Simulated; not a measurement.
# Lattice vibrations of Ta along high-symmetry lines

Ta (space group Im3̄m, No. 229), a = 3.320 Å. The phonons were computed with PBE from force constants that density-functional perturbation theory gave on 4 × 4 × 4 wavevectors (a plane-wave cutoff of 789 eV and 16 × 16 × 16 k-points). The density of states is smoothed a little.

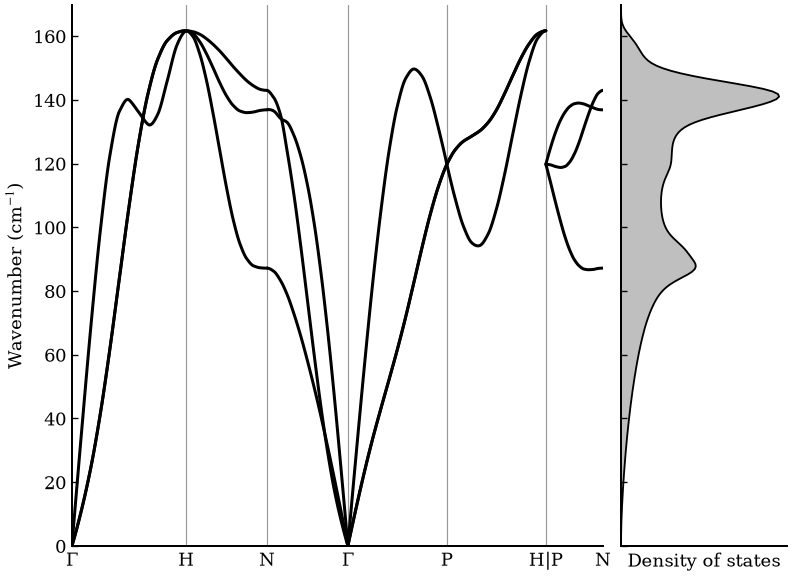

One atom in the primitive cell leaves just the three acoustic branches. Half of the modes lie below 119 cm⁻¹, and the density of states is highest near 141 cm⁻¹. Along Γ–P, for example, the two lowest branches coincide: they are the transverse acoustic pair, which reaches 120 cm⁻¹ at P. At 300 K the thermal energy kT corresponds to 209 cm⁻¹; the harmonic heat capacity then reaches 97 % of the classical 3R per mole of atoms.

| point | frequencies (cm⁻¹) |
| --- | --- |
| Γ | 0.0 (3×) |
| H | 162 (3×) |
| N | 87.2, 137, 143 |
| P | 120 (3×) |

Cost of the run (DFPT phonons and electron-phonon coupling, PBE, Ta, 1 atom, k-mesh 16×16×16, cutoff 789.1 eV, q-mesh 4×4×4): 4.8 min of wall time on 4 threads of Arm Neoverse V1, shared host.
